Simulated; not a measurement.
Single-point calculation, with input and output: C

The run: single-point calculation of C (8 atoms in the cell). Method and program: DFT r2SCAN, scalar-relativistic, plane waves, PAW, no spin polarisation.

The structure derives from an entry of the Crystallography Open Database. It belongs to a series of runs on one base structure; here: the host in the larger cell, on the changed cell's mesh. Figures and captions count atoms from 1; the log counts them from 0 in places.

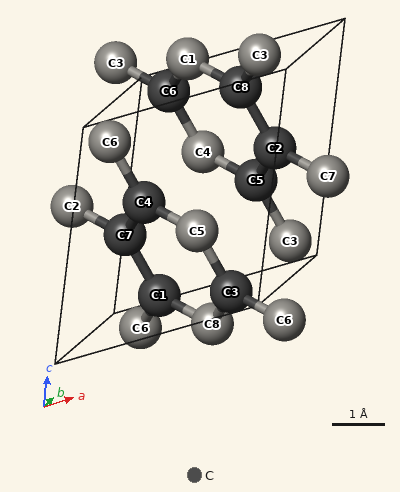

*The input geometry (ball-and-stick view of the reduced cell, seen slightly off an axis; neighbours outside the cell are drawn fainter; atoms are numbered from 1 in the order of the input).*

Near neighbours in the crystal (not all of them lie inside the picture): C has 3 C at 1.42 Å.

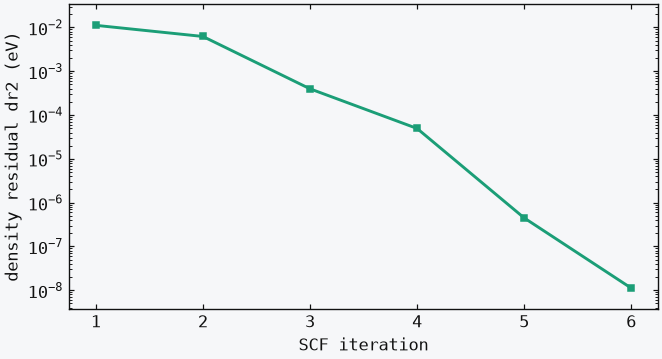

*Convergence of the self-consistent field: density residual dr2 against the SCF iteration.*

The residual falls at every step.

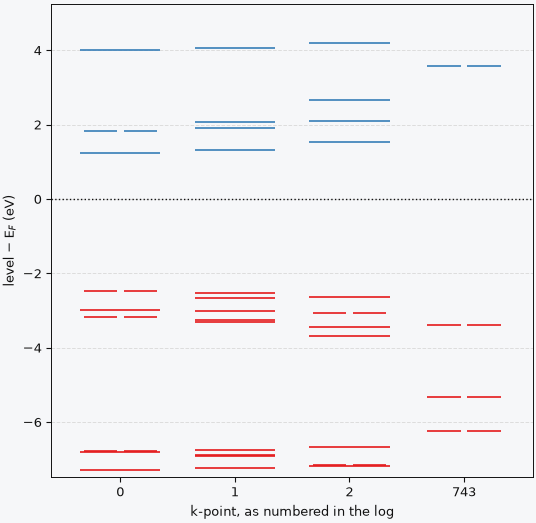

*Kohn–Sham levels near the Fermi level (dotted) at the few k-points that the log prints; levels within 0.02 eV of each other stand side by side.*

The system is metallic on the full mesh.

The input that produced these results follows, with the program's output.

Input file:
```yaml
crystal:
  lattice:
    - [0.0, 2.1264422641, 3.5515938152]
    - [2.4561909984, 0.0, 7.1031876304]
    - [2.4561909984, 4.2528845282, 0.0]
  atoms:
    - { symbol: C, position: [0.1666748551, 0.4166625725, 0.0833374275] }
    - { symbol: C, position: [0.1666748551, 0.4166625725, 0.5833374275] }
    - { symbol: C, position: [0.1666748551, 0.9166625725, 0.0833374275] }
    - { symbol: C, position: [0.1666748551, 0.9166625725, 0.5833374275] }
    - { symbol: C, position: [0.8333251449, 0.0833374275, 0.4166625725] }
    - { symbol: C, position: [0.8333251449, 0.0833374275, 0.9166625725] }
    - { symbol: C, position: [0.8333251449, 0.5833374275, 0.4166625725] }
    - { symbol: C, position: [0.8333251449, 0.5833374275, 0.9166625725] }
basis:
  ecutwfc: 500
kpoints:
  mp_grid: { grid: [14, 14, 14] }
hamiltonian:
  xc: r2scan
scf:
  occupations: { method: gaussian, width: 0.1 }
output:
  forces: true
  stress: true
  eigenvalues: true
```

Launch command:
```bash
dft run input.yaml --threads 2 --pin off --max-ram 5120MiB --backend cpu --events-out ev --progress --plain --runs-dir out
```

Log:
```
Engine: dft, x86_64-unknown-linux-gnu
Pseudopotentials: kind: paw
Pseudopotential: C, paw, valence charge 4, recommended cutoff 500 eV (meta_gga), C.paw
Functional definition: r2SCAN
  parameter k0 = 0.174
  parameter k1 = 0.065
  parameter a1 = 4.9479
  exchange = r2scan_x(k0 = k0, k1 = k1, a1 = a1)
  correlation = r2scan_c
Crystal: 8 atoms, lattice volume = 74.199 Å³
Basis set: ecut = 500 eV, 1871 PW (Γ), exchange–correlation on 128×240×144 points (64 copies of the dense FFT grid, shifted against one another)
Bands: 24, of which v1, the nominal top of the filled ones, is band 16 counted from 1 (15 counted from 0)
Symmetry: 16 space group operations
Space group: Fmmm (ITA 69), of the structure as read, at distance tolerance 4.2e-5 Å
k-points: 744 of 2744
Non-local potential: C, projectors of the file, l = 0: 2, l = 1: 2, l = 2: 1
PAW form: soft (Blöchl's): semilocal exchange-correlation on the pseudo side does not see the compensation charge
PAW frozen core: C, regenerated for the run's functional (the file was generated under x = pbe(κ = 0.804, μ = 0.2195149727645171), c = pbe(β = 0.06672455060314922))
PAW one-centre angular grid: C, 302 points (default); XC on 239 of its mesh's 2573 points in the sphere
Initial density: superposition of atomic densities (neutral atoms: chi_scale 0, normalization atom), corrected by the library's trained network
Initial wavefunctions: pseudopotential atomic-orbital guess
Functional: x = r2scan, c = r2scan; τ floored in thin density (d = 2e-4 eV/Å³)
SCF iter   1: F=—  HF=-2013.188616 eV  |F-HF|=—  |Δ(HF+E_count)|=         —  Δρ=7.39e-3  dr2=1.12e-2  dr2_τ=1.65e0  ethr=1.77e-3  ⟨swp⟩=5.4  Hψ=85562  notcnv=0  defer=392
preconditioner: auto → Kerker (q_TF=auto, 2.371 Å⁻¹)  [metal: Δε(μ)=0.044 eV  Ē_g=16.416 eV  σ=0.100 eV  W_gap=0.24  n_scr=14 (ndim 8)  ℏωp=24.4 eV  f_vac=0.045  D(μ)=0.09/eV (n_scr^D=0)]
SCF iter   2: F=—  HF=-2013.340735 eV  |F-HF|=—  |Δ(HF+E_count)|=   1.52e-1  Δρ=5.34e-3  dr2=6.24e-3  dr2_τ=2.79e-4  ethr=3.51e-5  ⟨swp⟩=2.5  Hψ=39856  notcnv=0  defer=2354
SCF iter   3: F=—  HF=-2013.340828 eV  |F-HF|=—  |Δ(HF+E_count)|=   9.29e-5  Δρ=1.23e-3  dr2=3.98e-4  dr2_τ=2.04e-4  ethr=1.95e-5  ⟨swp⟩=2.7  Hψ=28127  notcnv=0  defer=2354
SCF iter   4: F=—  HF=-2013.340840 eV  |F-HF|=—  |Δ(HF+E_count)|=   1.16e-5  Δρ=4.21e-4  dr2=4.95e-5  dr2_τ=2.87e-6  ethr=1.24e-6  ⟨swp⟩=2.5  Hψ=27114  notcnv=0  defer=2354
SCF iter   5: F=—  HF=-2013.340851 eV  |F-HF|=—  |Δ(HF+E_count)|=   1.07e-5  Δρ=3.25e-5  dr2=4.49e-7  dr2_τ=3.01e-8  ethr=1.55e-7  ⟨swp⟩=2.2  Hψ=27545  notcnv=0  defer=2354
SCF iter   6: F=-2013.340851 eV  HF=-2013.340851 eV  |F-HF|=1.57e-8  |Δ(HF+E_count)|=   1.81e-8  Δρ=6.11e-6  dr2=1.12e-8  dr2_τ=3.08e-9  ethr=3.13e-10  ⟨swp⟩=10.5  Hψ=95939  notcnv=0
SCF 1 converged in 6 iterations: F = -2013.340851 eV  dr2 = 1.12e-8
  greatest PAW one-centre occupation: 0.687 electrons in one spin orbital (limit 2), on the C atom at site 7 (counted from 0), in its partial waves of l = 0
SCF converged after 6 iterations
Free energy (F): -2013.340851 eV
Harris-Foulkes:  -2013.340851 eV  (|F-HF|=1.57e-8)
Internal energy: -2013.340429 eV  (E = F + TS)
E sigma→0 (E₀):  -2013.340640 eV
Entropy (-TS):   -0.000422 eV (-0.053 meV/atom)
Fermi energy:    6.350154 eV
--- Per-component energies (eV) ---
  E_band       = -107.519521
  E_kinetic    = 726.963755
  E_local      = -1344.945888  (includes V_loc(G=0)·N_el)
  E_nonlocal   = 215.607535
  E_hartree    = 421.402682
  E_xc         = -377.714014
  E_vxc        = -523.240241  (∫ρ·V_xc dr)
  E_paw        = -807.034404  (= ΣΔE_a)
  E_vpaw       = -54.033759  (= ΣTr[D̂ρ^β])
  E_aug_tail   = 0.000042  (compensation charges beyond the density's cutoff)
  E_vtau       = 29.323859  (kinetic-family band-sum trace: ∫τ·v_τ [+ j·A + Jᵃ·Aᵃ] dr)
  E_ewald      = -847.421947
  E_core_change = -0.198190  (= ΣΔE_core)
  E_smearing   = -0.000422  (= −TS)
  E_closure    = 0.000000  (closes the sum)
  Σ components = -2013.340851   (vs F -2013.340851, Δ=0.00e0)
--- Forces (eV/Å), atoms counted from 1 ---
  atom   1  C     -0.00000000    -0.00435793     0.00000415
  atom   2  C      0.00000000    -0.00435793     0.00000415
  atom   3  C     -0.00000000    -0.00435793     0.00000415
  atom   4  C     -0.00000000    -0.00435793     0.00000415
  atom   5  C      0.00000000     0.00435793    -0.00000415
  atom   6  C      0.00000000     0.00435793    -0.00000415
  atom   7  C      0.00000000     0.00435793    -0.00000415
  atom   8  C      0.00000000     0.00435793    -0.00000415
  max |Σ_I F_I| component: 1.73e-18 eV/Å
--- Stress (GPa, compression-positive) ---
        0.029130       0.000000       0.000000
        0.000000      -0.020753      -0.000017
        0.000000      -0.000017       0.069993
  P = ⅓ Tr σ = 0.0261 GPa (0.261 kbar)
--- Band table (eV; the first three rows and the last of 744) ---
  k-point 0: bands = ["-14.5330", "-8.9183", "-8.9183", "-8.8425", "-7.6849", "-7.6849", "-7.6307", "-0.9269", "-0.4540", "-0.4319", "-0.4319", "3.1716", "3.1821", "3.3724", "3.8741", "3.8741", "7.5962", "8.1823", "8.1823", "10.3468", "14.0394", "14.1833", "14.1833", "15.1685"]
  k-point 1: bands = ["-14.5002", "-9.3249", "-9.0162", "-8.9461", "-7.5338", "-7.4757", "-7.2312", "-0.8952", "-0.5546", "-0.5311", "-0.4000", "3.0451", "3.1041", "3.3480", "3.7022", "3.8332", "7.6727", "8.2561", "8.4142", "10.3994", "14.1895", "14.1998", "14.3358", "15.2165"]
  k-point 2: bands = ["-14.4019", "-10.0048", "-9.2211", "-9.1615", "-7.1710", "-7.1075", "-6.4105", "-0.8419", "-0.8144", "-0.8002", "-0.3046", "2.6588", "2.9034", "3.2727", "3.2840", "3.7231", "7.8887", "8.4594", "9.0221", "10.5571", "14.2480", "14.6239", "14.7786", "15.2648"]
  k-point 743: bands = ["-12.8833", "-12.8833", "-9.8259", "-9.8259", "-4.9312", "-4.9312", "-3.1352", "-3.1352", "-1.5365", "-1.5365", "0.1008", "0.1008", "1.0222", "1.0222", "2.9592", "2.9592", "9.9232", "9.9232", "14.0729", "14.0729", "14.4900", "14.4900", "15.1091", "15.1091"]
```

Summary:

```json
{"quantity": "outcome", "value": "converged"}
{"quantity": "space group (tolerance 0.01 Å)", "value": "Fmmm (69)"}
{"quantity": "electrons treated", "value": "32"}
{"quantity": "free energy", "value": "−2013.3409 eV"}
{"quantity": "Fermi energy", "value": "6.350 eV"}
{"quantity": "gap on the k-point mesh", "value": "none (metallic)"}
{"quantity": "pressure", "value": "0.03 GPa"}
{"quantity": "largest force (length of the vector)", "value": "0.004 eV/Å"}
{"quantity": "hardware", "value": "2 threads of Intel Xeon (Granite Rapids), 16 GiB of memory available, shared host"}
{"quantity": "wall time", "value": "28 s (CPU time 54 s)"}
{"quantity": "peak memory", "value": "1.7 GiB"}
```
